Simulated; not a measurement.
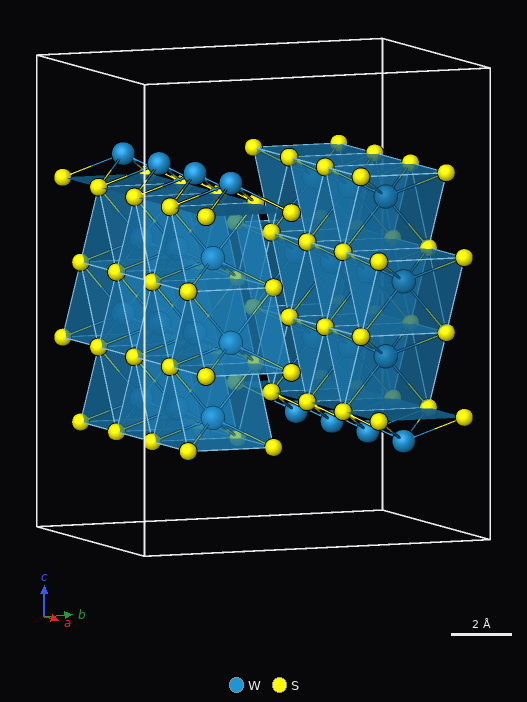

**Figure 1.** The structure as given in the input (polyhedral view of the 3 × 1 repeat of the cell, with the vacuum cut short, seen slightly off an axis; polyhedra are completed across the faces of the cell). An atom can appear more than once, as a periodic image.

## Single-point calculation, with input and output: WS2 (part 1 of 2)

The run: single-point calculation of WS2 (slab, 24 atoms in the cell). Method and program: DFT PBEsol, scalar-relativistic, plane waves, PAW, no spin polarisation.

The structure derives from an entry of the Crystallography Open Database. It belongs to a series of runs on one base structure; here: smearing: ['gaussian', 1.5]. Figures and captions count atoms from 1; the log counts them from 0 in places.

Output:
```
band count auto-derived: 174 (N_el = 208.0; filled up to band 104; 128 by the electrons, moments and atoms)
Engine: dft, x86_64-unknown-linux-gnu
Pseudopotentials: kind: paw
Pseudopotential: W, paw, valence charge 14, recommended cutoff 420 eV (normal), W.paw
Pseudopotential: S, paw, valence charge 6, recommended cutoff 420 eV (normal), S.paw
Functional definition: PBEsol
  exchange = pbesol_x
  correlation = pbesol_c
Crystal: 24 atoms, lattice volume = 961.595 Å³
Basis set: ecut = 420 eV, 18829 PW (Γ), exchange–correlation on 48×180×324 points (8 copies of the dense FFT grid, shifted against one another)
Bands: 174, of which v1, the nominal top of the filled ones, is band 104 counted from 1 (103 counted from 0)
Symmetry: 4 space group operations
k-points: 10 of 16
Non-local potential: W, projectors of the file, l = 0: 3, l = 1: 2, l = 2: 2, l = 3: 1
Non-local potential: S, projectors of the file, l = 0: 2, l = 1: 2, l = 2: 2
PAW form: soft (Blöchl's): semilocal exchange-correlation on the pseudo side does not see the compensation charge
PAW frozen core: W, regenerated for the run's functional, and the local potential with it (the file was generated under x = pbe(κ = 0.804, μ = 0.2195149727645171), c = pbe(β = 0.06672455060314922))
PAW frozen core: S, regenerated for the run's functional, and the local potential with it (the file was generated under x = pbe(κ = 0.804, μ = 0.2195149727645171), c = pbe(β = 0.06672455060314922))
PAW one-centre angular grid: W, 590 points (default); XC on 64 Gauss nodes
PAW one-centre angular grid: S, 110 points (default); XC on 64 Gauss nodes
Initial density: superposition of atomic densities (neutral atoms: chi_scale 0, normalization atom), corrected by the library's trained network
Initial wavefunctions: pseudopotential atomic-orbital guess
Functional: x = pbesol(κ = 0.804, μ = 0.12345679012345678), c = pbesol(β = 0.046)
SCF iter   1: F=—  HF=-96227.523001 eV  |F-HF|=—  |Δ(HF+E_count)|=         —  Δρ=9.65e-3  dr2=2.53e0  ethr=1.77e-3  p=0.000 e·Å  D=2.00e-13 V/Å  ΔV_dip=-0.00 eV  dr2_dipole=1.33e-12  V_vac-E_F(+/−)=4.96/4.96 eV  ⟨swp⟩=10.3  Hψ=9569  notcnv=0
efield: sawtooth ramp at fractional position 0.9800 (placed from the atoms, in the widest stretch of the axis that holds none; the zero of the levels goes with the place), width 0.0400; the density the first Hamiltonian is built on has a dipole p = 0.000 e·Å; the dipole correction subtracts the counter field D = 2.00e-13 V/Å, which shifts the + side's vacuum level by -0.00 eV against the − side's; the planar-averaged density in the ramp window peaks in size at 1.6e-5 e/Å³
preconditioner: auto → LDOS  [metal: Δε(μ)=0.216 eV  Ē_g=10.775 eV  σ=1.500 eV  W_gap=0.08  n_scr=130 (ndim 8)  ℏωp=14.4 eV  f_vac=0.494  D(μ)=10.53/eV (n_scr^D=46)  β→1.0]
SCF iter   2: F=—  HF=-96227.372556 eV  |F-HF|=—  |Δ(HF+E_count)|=   1.50e-1  Δρ=4.23e-3  dr2=4.33e-1  ethr=1.22e-3  p=-0.000 e·Å  D=-1.54e-6 V/Å  ΔV_dip=0.00 eV  dr2_dipole=1.12e-10  V_vac-E_F(+/−)=5.10/5.10 eV  ⟨swp⟩=2.0  Hψ=2634  notcnv=0
SCF iter   3: F=—  HF=-96227.318684 eV  |F-HF|=—  |Δ(HF+E_count)|=   5.39e-2  Δρ=1.27e-3  dr2=4.09e-2  ethr=2.08e-4  p=-0.000 e·Å  D=-1.25e-6 V/Å  ΔV_dip=0.00 eV  dr2_dipole=7.69e-10  V_vac-E_F(+/−)=5.08/5.08 eV  ⟨swp⟩=2.0  Hψ=2139  notcnv=0
SCF iter   4: F=—  HF=-96227.312866 eV  |F-HF|=—  |Δ(HF+E_count)|=   5.82e-3  Δρ=3.09e-4  dr2=2.19e-3  ethr=1.97e-5  p=0.000 e·Å  D=4.58e-7 V/Å  ΔV_dip=-0.00 eV  dr2_dipole=2.20e-11  V_vac-E_F(+/−)=5.10/5.10 eV  ⟨swp⟩=2.0  Hψ=2154  notcnv=0
SCF iter   5: F=—  HF=-96227.312711 eV  |F-HF|=—  |Δ(HF+E_count)|=   1.55e-4  Δρ=1.03e-4  dr2=2.96e-4  ethr=1.05e-6  p=0.000 e·Å  D=1.92e-8 V/Å  ΔV_dip=-0.00 eV  dr2_dipole=2.58e-11  V_vac-E_F(+/−)=5.11/5.11 eV  ⟨swp⟩=2.0  Hψ=2600  notcnv=0
SCF iter   6: F=—  HF=-96227.312742 eV  |F-HF|=—  |Δ(HF+E_count)|=   3.09e-5  Δρ=4.00e-5  dr2=3.00e-5  ethr=1.42e-7  p=-0.000 e·Å  D=-2.09e-8 V/Å  ΔV_dip=0.00 eV  dr2_dipole=2.10e-12  V_vac-E_F(+/−)=5.12/5.12 eV  ⟨swp⟩=2.0  Hψ=2336  notcnv=0
SCF iter   7: F=—  HF=-96227.313115 eV  |F-HF|=—  |Δ(HF+E_count)|=   3.73e-4  Δρ=1.35e-5  dr2=4.44e-6  ethr=1.44e-8  p=0.000 e·Å  D=4.49e-8 V/Å  ΔV_dip=-0.00 eV  dr2_dipole=3.63e-12  V_vac-E_F(+/−)=5.12/5.12 eV  ⟨swp⟩=2.3  Hψ=2490  notcnv=0
SCF iter   8: F=—  HF=-96227.313116 eV  |F-HF|=—  |Δ(HF+E_count)|=   1.15e-6  Δρ=4.62e-6  dr2=4.50e-7  ethr=2.13e-9  p=0.000 e·Å  D=2.45e-9 V/Å  ΔV_dip=-0.00 eV  dr2_dipole=9.01e-14  V_vac-E_F(+/−)=5.12/5.12 eV  ⟨swp⟩=2.0  Hψ=2470  notcnv=0
SCF iter   9: F=-96227.313116 eV  HF=-96227.313116 eV  |F-HF|=4.04e-8  |Δ(HF+E_count)|=   5.61e-7  Δρ=1.51e-6  dr2=4.88e-8  ethr=4.81e-11  p=0.000 e·Å  D=3.86e-9 V/Å  ΔV_dip=-0.00 eV  dr2_dipole=3.42e-12  V_vac-E_F(+/−)=5.12/5.12 eV  ⟨swp⟩=19.4  Hψ=10151  notcnv=0
SCF 1 converged in 9 iterations: F = -96227.313116 eV  dr2 = 4.88e-8
  greatest PAW one-centre occupation: 1.000 electrons in one spin orbital (limit 2), on the W atom at site 3 (counted from 0), in its partial waves of l = 0
```

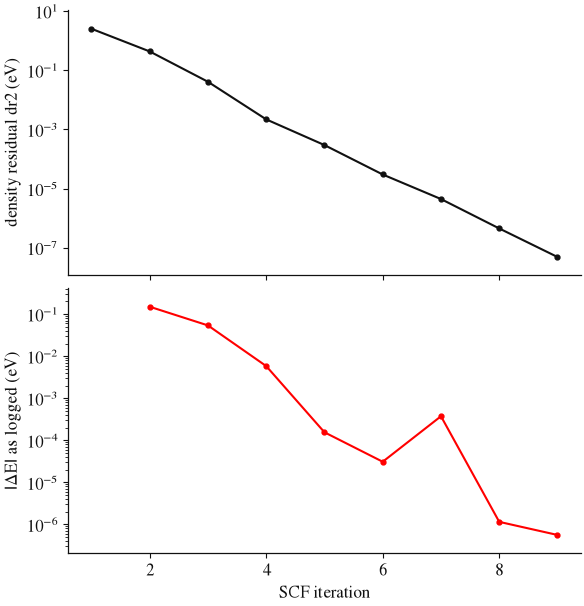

**Figure 2.** Convergence of the self-consistent field: density residual dr2 and size of the energy change against the SCF iteration. The residual falls at every step.

```
SCF converged after 9 iterations
Free energy (F): -96227.313116 eV
Harris-Foulkes:  -96227.313116 eV  (|F-HF|=4.04e-8)
Internal energy: -96216.041514 eV  (E = F + TS)
E sigma→0 (E₀):  -96221.677315 eV
Entropy (-TS):   -11.271602 eV (-469.650 meV/atom)
Fermi energy:    2.309821 eV
Dipole field:    D = -0.000001 V/Å  (p = -0.000006 e·Å, saw-weighted, corrected)
Work function:   Φ+ = 5.1219 eV   Φ− = 5.1219 eV
Levels:          The Fermi level and band energies are counted from a zero that moves with the ramp; work functions are not
--- Per-component energies (eV) ---
  E_band       = -3407.482691
  E_kinetic    = 5317.315901
  E_local      = -134676.654831  (includes V_loc(G=0)·N_el)
  E_nonlocal   = 489.118124
  E_hartree    = 64930.574302
  E_xc         = -3652.994472
  E_vxc        = -3297.905862  (∫ρ·V_xc dr)
  E_paw        = -76837.223453  (= ΣΔE_a)
  E_vpaw       = -1100.525146  (= ΣTr[D̂ρ^β])
  E_aug_tail   = -0.000520  (compensation charges beyond the density's cutoff)
  E_efield     = 0.000000  (sawtooth field / dipole correction)
  E_vefield    = 0.000000  (∫n·V_field dr)
  E_ewald      = 48211.057909
  E_core_change = 2.765526  (= ΣΔE_core)
  E_smearing   = -11.271602  (= −TS)
  E_closure    = -0.000000  (closes the sum)
  Σ components = -96227.313116   (vs F -96227.313116, Δ=0.00e0)
--- Forces (eV/Å), atoms counted from 1 ---
  atom   1  W      0.00000000     0.00000000     2.01142789
  atom   2  S      0.00000000    -0.57955322    -0.12617353
  atom   3  S      0.00000000     0.57955322    -0.12617353
  atom   4  W      0.00000000     0.00000000    -0.11317111
  atom   5  S      0.00000000    -0.03052263    -1.18570275
  atom   6  S      0.00000000     0.03052263    -1.18570275
  atom   7  W      0.00000000     0.00000000     0.18530759
  atom   8  S      0.00000000     0.14445217     0.00787178
  atom   9  S     -0.00000000    -0.14445217     0.00787178
  atom  10  W      0.00000000     0.00000000     0.15439127
  atom  11  S      0.00000000     0.15239215    -0.02282780
  atom  12  S      0.00000000    -0.15239215    -0.02282780
  atom  13  W      0.00000000     0.00000000    -0.15439212
  atom  14  S      0.00000000     0.15239214     0.02282850
  atom  15  S      0.00000000    -0.15239214     0.02282850
  atom  16  W      0.00000000     0.00000000    -0.18530582
  atom  17  S      0.00000000     0.14445227    -0.00787181
  atom  18  S      0.00000000    -0.14445227    -0.00787181
  atom  19  W      0.00000000     0.00000000     0.11317140
  atom  20  S     -0.00000000    -0.03052304     1.18570226
  atom  21  S      0.00000000     0.03052304     1.18570226
  atom  22  W      0.00000000     0.00000000    -2.01142882
  atom  23  S      0.00000000    -0.57955358     0.12617348
  atom  24  S     -0.00000000     0.57955358     0.12617348
  max |Σ_I F_I| component: 5.33e-7 eV/Å
--- Stress (GPa, compression-positive) ---
       -1.121746       0.000000       0.000000
        0.000000      -0.605283       0.000000
        0.000000       0.000000       0.191187
  P = ⅓ Tr σ = -0.5119 GPa (-5.119 kbar)
--- Band table (eV; the first three rows and the last of 10) ---
  k-point 0: bands = ["-72.2538", "-72.2538", "-72.2259", "-72.2259", "-72.1320", "-72.1320", "-72.0263", "-72.0263", "-36.6950", "-36.6950", "-36.5631", "-36.5631", "-36.5438", "-36.5438", "-36.5204", "-36.5204", "-36.4442", "-36.4442", "-36.3954", "-36.3954", "-36.3930", "-36.3930", "-36.3888", "-36.3888", "-36.3181", "-36.3181", "-36.2449", "-36.2449", "-36.2321", "-36.2321", "-36.1963", "-36.1963", "-13.1755", "-13.0226", "-12.4792", "-12.3410", "-11.6941", "-11.6477", "-11.5621", "-11.4467",
      "-11.3259", "-11.1843", "-11.0003", "-10.9765", "-10.8680", "-10.8101", "-10.0529", "-10.0463", "-5.0846", "-4.7499", "-4.5638", "-4.4270", "-4.2237", "-3.8439", "-3.5869", "-3.4931", "-3.3744", "-3.2897", "-3.2137", "-3.0769", "-2.6999", "-2.6681", "-2.5246", "-2.3222", "-1.9785", "-1.9147", "-1.7846", "-1.7092", "-1.6574", "-1.4919", "-1.1568", "-1.1104", "-1.0958", "-1.0898", "-1.0874", "-1.0494", "-1.0427", "-0.5653", "-0.4951", "-0.4924",
      "-0.4564", "-0.4245", "-0.4205", "-0.1220", "-0.0943", "-0.0373", "-0.0142", "-0.0070", "0.1152", "0.1757", "0.3842", "0.4964", "0.5127", "0.5454", "0.7664", "0.8102", "0.9837", "0.9985", "1.1504", "1.2642", "1.5791", "1.5826", "1.6314", "2.0291", "2.2129", "2.2709", "2.3221", "2.3421", "3.8570", "4.0178", "4.2132", "4.3018", "4.3230", "4.3772", "4.4102", "4.4228", "4.5232", "4.5245", "4.5540", "4.5565",
      "4.7813", "4.8026", "4.8384", "4.8956", "4.9134", "4.9402", "4.9813", "5.3293", "5.3606", "5.4581", "5.5490", "5.6275", "5.7051", "6.0548", "6.1535", "6.1738", "6.4521", "6.6035", "6.8195", "7.2039", "7.3165", "7.4701", "7.5278", "7.5893", "7.7156", "7.8642", "8.0477", "8.3140", "8.4052", "8.5874", "8.6086", "8.8773", "9.0376", "9.1100", "9.1388", "9.1464", "9.3918", "9.4572", "9.4924", "9.5056",
      "9.6569", "10.0246", "10.1495", "10.1770", "10.2606", "10.2626", "10.3152", "10.4979", "10.5628", "10.7871", "10.8104", "10.8599", "10.8889", "10.9309"]
```

Timing: the PBEsol single point behind this (24 atoms in its input) needed 48 s (wall time) on 2 threads of Intel Xeon 6975P-C (Granite Rapids), with a peak memory of 2.5 GiB. The command was `dft run input.yaml --threads 2 --pin off --max-ram 5120MiB --backend cpu --events-out ev --progress --plain --runs-dir out`. The host was shared, so the time is rough. The program was a development build.
